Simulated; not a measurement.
## Cd_S (−2) in a 54-atom cell of CdS (F-43m)

How does the lattice of CdS (F-43m) respond to Cd_S at charge −2, and which states lie at the filling edge? The model is a cell of 54 host atoms with 1 S taken out and 1 Cd put in.

Method: plane-wave PAW DFT, r2SCAN; relaxation and single points of a defect supercell at fixed charge in a uniform background.

## (1) The structure

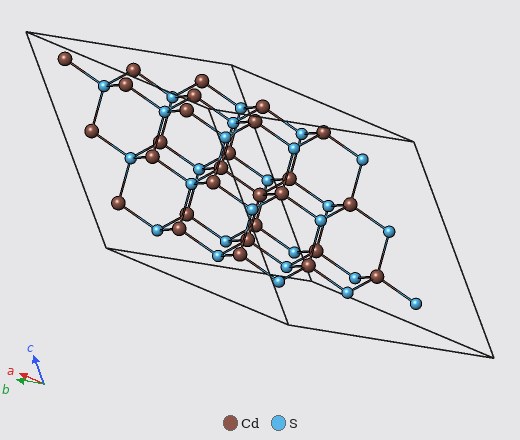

Start, viewed from a free direction; cadmium brown, sulfur blue.

The cell holds 54 atoms: 28 Cd and 26 S. Cell: a = 12.471 Å, b = 12.471 Å, c = 12.471 Å, α = 60.0°, β = 60.0°, γ = 60.0°. It derives from CdS (space group F-43m). Nearest the centre at fractional (0.250, 0.583, 0.583): Cd10 at 0.00 Å, Cd35 at 2.55 Å, Cd17 at 2.55 Å, Cd29 at 2.55 Å, Cd33 at 2.55 Å, S12 at 4.16 Å, S16 at 4.16 Å, S26 at 4.16 Å. The cell carries charge −2.

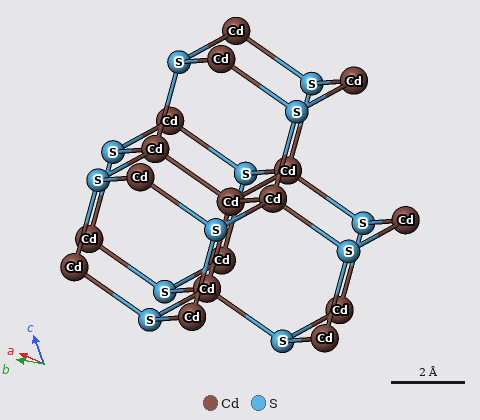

The atoms within 5 Å of the centre.

Known beforehand: the electronic dielectric constant, 6.49, and the static one, 10.34, computed on the host (DFPT, PBEsol, on the r2SCAN cell), and a cell off the functional's own equilibrium shifts the ionic part.

The cell's shortest repeat is 12.5 Å.

The run is spin-polarised, with the moment locked to 2 μB.

## (2) Relaxing the atoms, r2SCAN

Random displacements of about 0.05 Å break the site symmetry at the start, so that the relaxation can reach a distorted minimum if there is one. Forces are taken at one point at (¼, ¼, ¼). The cell holds 2 electrons more than the neutral one, with a uniform background that keeps it neutral on the whole. The moment is locked at 2 μB to get this spin state; other moments, where tried, are runs of their own.

File qm2_M2.relax/input.yaml:

```yaml
crystal:
  lattice:
    - [0.0, 8.81802968, 8.81802968]
    - [8.81802968, 0.0, 8.81802968]
    - [8.81802968, 8.81802968, 0.0]
  atoms:
    - { symbol: Cd, position: [0.0, 0.0, 0.0] }
    - { symbol: S, position: [0.25, 0.25, 0.25] }
    - { symbol: Cd, position: [0.0, 0.0, 0.33333333] }
    - { symbol: S, position: [0.25, 0.25, 0.58333333] }
    - { symbol: Cd, position: [0.0, 0.0, 0.66666667] }
    - { symbol: S, position: [0.25, 0.25, 0.91666667] }
    - { symbol: Cd, position: [0.0, 0.33333333, 0.0] }
    - { symbol: S, position: [0.25, 0.58333333, 0.25] }
    - { symbol: Cd, position: [0.0, 0.33333333, 0.33333333] }
    - { symbol: Cd, position: [0.25, 0.58333333, 0.58333333] }
    - { symbol: Cd, position: [0.0, 0.33333333, 0.66666667] }
    - { symbol: S, position: [0.25, 0.58333333, 0.91666667] }
    - { symbol: Cd, position: [0.0, 0.66666667, 0.0] }
    - { symbol: S, position: [0.25, 0.91666667, 0.25] }
    - { symbol: Cd, position: [0.0, 0.66666667, 0.33333333] }
    - { symbol: S, position: [0.25, 0.91666667, 0.58333333] }
    - { symbol: Cd, position: [0.0, 0.66666667, 0.66666667] }
    - { symbol: S, position: [0.25, 0.91666667, 0.91666667] }
    - { symbol: Cd, position: [0.33333333, 0.0, 0.0] }
    - { symbol: S, position: [0.58333333, 0.25, 0.25] }
    - { symbol: Cd, position: [0.33333333, 0.0, 0.33333333] }
    - { symbol: S, position: [0.58333333, 0.25, 0.58333333] }
    - { symbol: Cd, position: [0.33333333, 0.0, 0.66666667] }
    - { symbol: S, position: [0.58333333, 0.25, 0.91666667] }
    - { symbol: Cd, position: [0.33333333, 0.33333333, 0.0] }
    - { symbol: S, position: [0.58333333, 0.58333333, 0.25] }
    - { symbol: Cd, position: [0.33333333, 0.33333333, 0.33333333] }
    - { symbol: S, position: [0.58333333, 0.58333333, 0.58333333] }
    - { symbol: Cd, position: [0.33333333, 0.33333333, 0.66666667] }
    - { symbol: S, position: [0.58333333, 0.58333333, 0.91666667] }
    - { symbol: Cd, position: [0.33333333, 0.66666667, 0.0] }
    - { symbol: S, position: [0.58333333, 0.91666667, 0.25] }
    - { symbol: Cd, position: [0.33333333, 0.66666667, 0.33333333] }
    - { symbol: S, position: [0.58333333, 0.91666667, 0.58333333] }
    - { symbol: Cd, position: [0.33333333, 0.66666667, 0.66666667] }
    - { symbol: S, position: [0.58333333, 0.91666667, 0.91666667] }
    - { symbol: Cd, position: [0.66666667, 0.0, 0.0] }
    - { symbol: S, position: [0.91666667, 0.25, 0.25] }
    - { symbol: Cd, position: [0.66666667, 0.0, 0.33333333] }
    - { symbol: S, position: [0.91666667, 0.25, 0.58333333] }
    - { symbol: Cd, position: [0.66666667, 0.0, 0.66666667] }
    - { symbol: S, position: [0.91666667, 0.25, 0.91666667] }
    - { symbol: Cd, position: [0.66666667, 0.33333333, 0.0] }
    - { symbol: S, position: [0.91666667, 0.58333333, 0.25] }
    - { symbol: Cd, position: [0.66666667, 0.33333333, 0.33333333] }
    - { symbol: S, position: [0.91666667, 0.58333333, 0.58333333] }
    - { symbol: Cd, position: [0.66666667, 0.33333333, 0.66666667] }
    - { symbol: S, position: [0.91666667, 0.58333333, 0.91666667] }
    - { symbol: Cd, position: [0.66666667, 0.66666667, 0.0] }
    - { symbol: S, position: [0.91666667, 0.91666667, 0.25] }
    - { symbol: Cd, position: [0.66666667, 0.66666667, 0.33333333] }
    - { symbol: S, position: [0.91666667, 0.91666667, 0.58333333] }
    - { symbol: Cd, position: [0.66666667, 0.66666667, 0.66666667] }
    - { symbol: S, position: [0.91666667, 0.91666667, 0.91666667] }
  host:
    repeats: [3, 3, 3]
    atoms:
      - { symbol: Cd, position: [0.0, 0.0, 0.0] }
      - { symbol: S, position: [0.75, 0.75, 0.75] }
total_charge: -2
basis:
  ecutwfc: 500
  xc_grid: 2
hamiltonian:
  xc: r2scan
  pseudopotentials: { kind: paw, paw: { folder: soft_1 } }
kpoints:
  mp_grid: { grid: [1, 1, 1], shift: [0.25, 0.25, 0.25] }
magnetization:
  spin_polarized: true
  initial_magnetization: 2
  spin_locking: { lock_magnetization: hard }
scf:
  occupations: { method: fixed }
  max_iter: 60
output:
  forces: true
  charged_corrections:
    epsilon: 6.49
    static_epsilon: 10.34
    defect_position: [0.25, 0.583333, 0.583333]
relax:
  f_tol: 0.02
  max_steps: 80
  random_displacement: { amplitude: 0.05, seed: 1308 }
checkpoint:
  write: "../qm2_M2.relax.run"
  compress: false
  write_wavefunctions: true
  write_every: 100000
```

Launch:

```sh
> dft run input.yaml --threads 32 --pin off --max-ram 56524MiB --backend cuda --events-out ev --progress --plain --runs-dir out --max-vram 78GiB
```

The log of the run:

```text
[... repeated set-up lines and file paths are left out, and long positions are rounded to six places ...]
Warning: This run holds its total moment fixed (magnetization.spin_locking.lock_magnetization: hard) and mixes its density by anderson or broyden (scf.mixing.algorithm, typed or taken by auto). Slabs  [...]
Engine: dft, aarch64-unknown-linux-gnu
[...]
Pseudopotential: Cd, paw, valence charge 20, recommended cutoff 500 eV (meta_gga), soft_1/Cd.paw
Pseudopotential: S, paw, valence charge 6, recommended cutoff 500 eV (meta_gga), soft_1/S.paw
Functional definition: r2SCAN
[...]
Crystal: 54 atoms, lattice volume = 1371.338 Å³
Basis set: ecut = 500 eV, 34717 PW (Γ), exchange–correlation on 192×192×192 points (8 copies of the dense FFT grid, shifted against one another)
Bands: 432, of which v1, the nominal top of the filled ones, is band 359 counted from 1 (358 counted from 0)
[...]
SCF 1 converged in 12 iterations: F = -255081.438009 eV  dr2 = 2.78e-6
[...]
relax step   1: F+E_penalty+E_count = -255081.43800854 eV  Δ(F+E_penalty+E_count) = +0.000e0 eV  max|allowed force component| = 9.483e-1 eV/Å  Δτ_max = 0.0000 Å  (12 SCF iters, dr2 threshold 1.00e-5 e [...]
[... the SCF cycles and remarks between the steps are left out from here to the last step ...]
relax step   9: F+E_penalty+E_count = -255082.30255954 eV  Δ(F+E_penalty+E_count) = +3.107e-2 eV  max|allowed force component| = 1.635e-1 eV/Å  Δτ_max = 0.2000 Å  (10 SCF iters, dr2 threshold 1.30e-5  [...]
relax step  10: F+E_penalty+E_count = -255082.34731756 eV  Δ(F+E_penalty+E_count) = -1.369e-2 eV  max|allowed force component| = 3.314e-2 eV/Å  Δτ_max = 0.0690 Å  (13 SCF iters, accepted)
[...]
relax step  11: F+E_penalty+E_count = -255082.34880593 eV  Δ(F+E_penalty+E_count) = -1.488e-3 eV  max|allowed force component| = 1.601e-2 eV/Å  Δτ_max = 0.0400 Å  (12 SCF iters, accepted)
[...]
SCF converged after 2 iterations
[...]
--- Relaxed structure (11 steps of the walk, 10 accepted, 0 SCFs on fresh bases) ---
[...]
```

Wall time 16 s (1 × NVIDIA GB200 with 32 threads of Arm Neoverse V2, shared host); peak memory 3.3 GiB; 56 s of CPU time.

Relaxation path:

```tsv
step	energy less that of the first step (eV)	largest force component (eV/Å)
1	0.0000	0.9483
2	-0.7839	0.2385
3	-0.8664	0.0601
4	-0.8729	0.0797
5	-0.8799	0.0665
6	-0.8903	0.0802
7	-0.8945	0.1281
8	-0.8956	0.1209
9	-0.8646	0.1635
10	-0.9093	0.0331
11	-0.9108	0.0160
```

Relaxation step 9 was tried and not accepted.

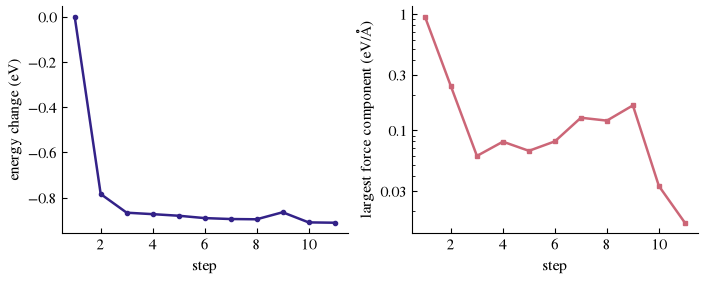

Energy and largest force along the relaxation.

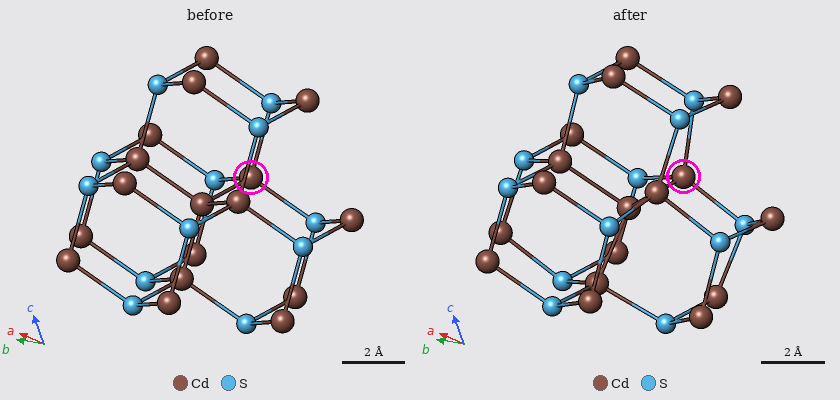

Before and after: the atoms that start within 5 Å of the centre. Cd29, which moves most, is ringed if it is among them.

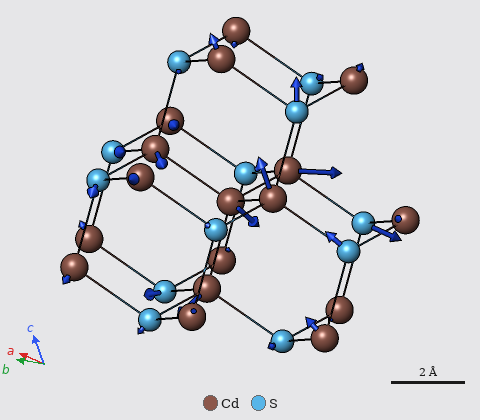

Displacements in the relaxation from the typed sites near the centre, exaggerated, the mean shift taken out; the longest in the cell stands for 0.38 Å.

The atoms that moved most (Å, from the sites as typed, ahead of the random displacement, the mean shift of all atoms taken out):

```tsv
atom	dx	dy	dz	length
Cd29	-0.230	0.004	-0.308	0.384
Cd33	-0.177	-0.009	0.267	0.320
Cd35	0.133	-0.259	-0.052	0.296
Cd17	0.246	0.164	-0.016	0.296
Cd10	-0.273	-0.055	-0.089	0.292
S4	-0.183	-0.095	-0.185	0.277
S26	-0.117	0.111	0.155	0.224
S48	0.117	0.164	-0.067	0.212
```

The largest force component ends at 0.0160 eV/Å, within the tolerance of 0.02 eV/Å. The energy fell by 0.91 eV, counted from the randomly displaced start.

Neighbours of Cd10 at the end:

```tsv
atom	distance (Å)
Cd29	2.687
Cd33	2.692
Cd35	2.719
Cd17	2.733
S46	3.934
S8	3.940
S22	4.019
S28	4.145
S4	4.163
S6	4.199
```

## (3) Single point on the relaxed structure

Defect states can disperse in a cell of this size, so the energy is taken again at a 2×2×2 shifted mesh, on the relaxed structure. This run also reports how far each state near the gap is spread, and the spin density at the nuclei.

The sampling is now a 2×2×2 shifted mesh.

File qm2_M2.point/input.yaml:

```yaml
crystal:
  checkpoint: "../qm2_M2.relax.run"
  host: checkpoint
total_charge: -2
basis:
  ecutwfc: 500
  xc_grid: 2
hamiltonian:
  xc: r2scan
  pseudopotentials: { kind: paw, paw: { folder: soft_1 } }
kpoints:
  mp_grid: { grid: [2, 2, 2], shift: [0.5, 0.5, 0.5] }
magnetization:
  spin_polarized: true
  initial_magnetization: 2
  spin_locking: { lock_magnetization: hard }
scf:
  occupations: { method: fermi_dirac, width: 0.01 }
  max_iter: 60
output:
  forces: true
  eigenvalues: true
  charged_corrections:
    epsilon: 6.49
    static_epsilon: 10.34
    defect_position: [0.25, 0.583333, 0.583333]
  eigenstates: { localisation: true }
  populations: true
  efg: {}
  band_densities: [{ bands: [v1, v1] }, { bands: [c1, c1] }]
  write_density: true
  write_potential: true
  volumetric_format: npy
  elf: true
checkpoint:
  read: "../qm2_M2.relax.run"
  write: "../qm2_M2.point.run"
  compress: false
  write_wavefunctions: false
  write_every: 100000
```

The log of the run:

```text
[...]
crystal.checkpoint: the structure is that of <dir>, a `relax` run, at its step 11: its result, under r2scan at a charge of -2 e; 54 atoms read, 0 with a starting moment; crystal.structure_sha256 for t [...]
Cd: output.efg is read without spin–orbit coupling, which moves field gradients at and beside such atoms by some per cent and up to a factor of two; PAW files take it under magnetization.noncollinear  [...]
[...]
Crystal: 54 atoms, lattice volume = 1371.338 Å³
Basis set: ecut = 500 eV, 34717 PW (Γ), exchange–correlation on 192×192×192 points (8 copies of the dense FFT grid, shifted against one another)
[...]
k-points: 4 of 8 (time reversal used)
[...]
SCF iter   1: F=—  HF=-255083.624050 eV  |F-HF|=—  |Δ(HF+E_count)|=         —  Δρ=1.58e-3 (↑1.58e-3 ↓1.41e-3)  dr2=7.95e-1  dr2_τ=9.79e-4  dr2_m=8.07e-3  M=2.000 μB ∫|m|=2.139 μB  β_m=1.20  ethr=1.12e [...]
[...]
SCF 1 converged in 13 iterations: F = -255083.534503 eV  dr2 = 3.00e-8
[...]
SCF converged after 13 iterations
[...]
--- Löwdin populations: 54 sites ---
[...]
spilling = 0.008453 (of n_electrons = 718.000000)
--- Band densities, each state counted as filled ---
[...]
```

It took 13 s on 1 × NVIDIA GB200 with 32 threads; peak memory 4 GiB.

Under r2SCAN at a 2×2×2 shifted mesh the largest force component on this structure is 0.33 eV/Å, so it isn't at rest in these settings.

States next to the filling edge at the first k-point, on the run's own zero (eigenstates.tsv). The participation number counts the atoms that a state is spread over, of 54; bands count from 0.

```tsv
spin	band	energy (eV)	occupation	participation	largest share on	share
down	352	6.015	1.00	30.3	S38	0.07
down	353	6.024	1.00	30.5	S28	0.06
down	354	6.201	1.00	14.4	Cd10	0.22
down	355	6.284	1.00	35.9	S8	0.04
down	356	6.295	1.00	36.4	S24	0.04
down	357	8.428	1.00	50.1	Cd35	0.04
down	358	9.047	0.00	13.1	Cd10	0.17
down	359	9.251	0.00	10.9	Cd10	0.19
down	360	9.436	0.00	20.1	Cd10	0.14
down	361	9.781	0.00	40.4	Cd35	0.05
down	362	9.927	0.00	40.0	Cd49	0.05
up	354	6.017	1.00	34.5	Cd10	0.07
up	355	6.261	1.00	35.1	S50	0.04
up	356	6.269	1.00	35.6	S24	0.04
up	357	8.268	1.00	21.3	Cd35	0.13
up	358	8.634	1.00	23.4	Cd10	0.13
up	359	8.705	1.00	9.6	Cd10	0.22
up	360	9.098	0.02	13.3	Cd10	0.20
up	361	9.704	0.00	44.7	Cd43	0.04
up	362	9.899	0.00	41.2	Cd45	0.05
up	363	10.024	0.00	40.0	Cd37	0.05
up	364	10.026	0.00	40.1	Cd39	0.05
```

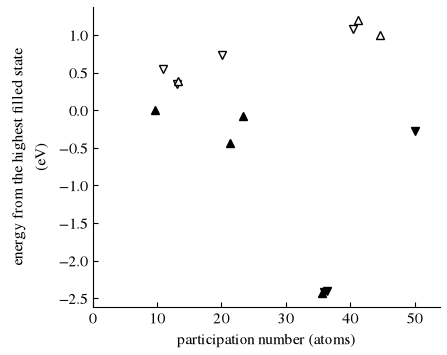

States next to the filling edge at the first k-point: energy against spread. Filled marks are occupied, open marks empty; triangles up and down are the spins.

Under r2SCAN at the first k-point of a 2×2×2 shifted mesh, the highest filled state is spin up, spread over 10 of 54 atoms, and the lowest empty one, 0.34 eV above it, is spin down, spread over 13 of 54 atoms.

The largest moments in the atoms' spheres: Cd10 0.13, Cd35 0.07, Cd33 0.06, Cd29 0.05, Cd17 0.05, S26 0.04 μB.

Contact couplings A = (2/3) μ0 ge μB gN μN ρs / (2S h), for each element's most abundant magnetic isotope:

```tsv
atom	isotope	distance from the centre (Å)	contact spin density (e/Å³)	A (MHz)
Cd35	111Cd	2.46	18.6	-1309.0
Cd33	111Cd	2.81	12.1	-853.1
Cd17	111Cd	2.62	11.3	-796.7
Cd29	111Cd	2.87	9.70	-684.5
Cd53	111Cd	6.38	3.18	-224.4
Cd31	111Cd	6.36	1.23	-86.6
Cd10	111Cd	0.29	-0.680	47.9
S46	33S	4.02	1.34	34.1
S28	33S	4.03	1.26	32.0
Cd15	111Cd	4.73	0.444	-31.4
```

From the caveats of place-levels on the r2SCAN run of this state at a 2×2×2 shifted mesh, each cut to its opening words:

- charge −2 (2 μB): it parts from the run at its places by a charge that spreads by about 2 Å along one vector (1.8 Å or more is wide), by its potential at epsilon 6.49, taken for [...]
- charge −2 (2 μB): its alignment with the host at atomic sites is doubtful: the mean over the far sites moves by +0.0880 eV from their farther parts to their nearer, more than [...]
- charge −2 (2 μB): the host's ions (past the first shell or, of a walk that freed a part, those that it held) aren't shown at rest: they stand up to 0.271 Å off their sites, 0.84 [...]
- charge −2 (2 μB): its sublattices stand up to 0.0062 Å off the host's, which by the two runs' forces adds about +0.01 eV to its energy against the host's, and moves the band [...]
- charge −2 (2 μB): its moments are held at its close (magnetization.spin_locking), by a field of 0.035 eV a Bohr magneton, and its energy and levels are of the state that this [...]
- charge −2 (2 μB): flagged: stability check not made

## (4) Outcome

- charge: −2
- total moment: 2.00 μB, locked in the input
- energy over the lowest state of this charge, uncorrected: 0.24 eV
- energy gained in the first finished relaxation of this state as set up: 0.91 eV, from the randomly displaced start
- largest displacement from the ideal sites: 0.38 Å
- neighbours of Cd10: Cd 2.69, Cd 2.69, Cd 2.72, Cd 2.73, S 3.93, S 3.94 Å
- move of Cd10 off its site: 0.29 Å
- highest filled state at the first k-point: spin up, spread over 10 of 54 atoms
- lowest empty state at the first k-point: 0.34 eV above it, spin down, spread over 13 of 54 atoms

At charge −2 the cell relaxes by 0.91 eV from its start (a figure that depends in part on that start) in its first finished relaxation; after the last one (r2SCAN) atoms stand up to 0.38 Å from the ideal sites; at the first k-point the highest filled state is spread over 10 of 54 atoms and the lowest empty one lies 0.34 eV above it. place-levels (r2SCAN) holds charge −2 at 0 μB (lowest) and 2 μB (0.30 eV over the lowest), and puts (−1/−2) at 1.54 eV (with band filling) (no change of the lowest state) above the valence top, with a gap of 1.54 eV. Another run of this charge, with another spin or start, lies 0.24 eV lower under r2SCAN at a 2×2×2 shifted mesh, so this is not the ground state. The energy fell by 0.911 eV from the randomly displaced start; against the sites as typed, Cd29 ends farthest off, by 0.38 Å, once the mean shift is taken out. Keep in mind: r2SCAN makes the gap too small and tends to spread out bound carriers; spin–orbit coupling, which can matter with heavy atoms, is left out; force components of up to 0.33 eV/Å remain in a run at the final settings.

[Logs are printed without paths, hosts, clocks, repeated set-up lines and the standing remarks that a program may print on its own settings, such as how far it seeks lower states.]

[Hosts, paths, dates, database ids (printed as entryN), source tags and the programs' standing remarks are cut or masked in the printed files.]

[A defect's name tells the site on which it was built; relaxed atoms can leave that site.]

[For some hosts the program warned that the k-mesh of the response run may be too coarse for force constants and the static dielectric constant; such warnings are not shown here.]
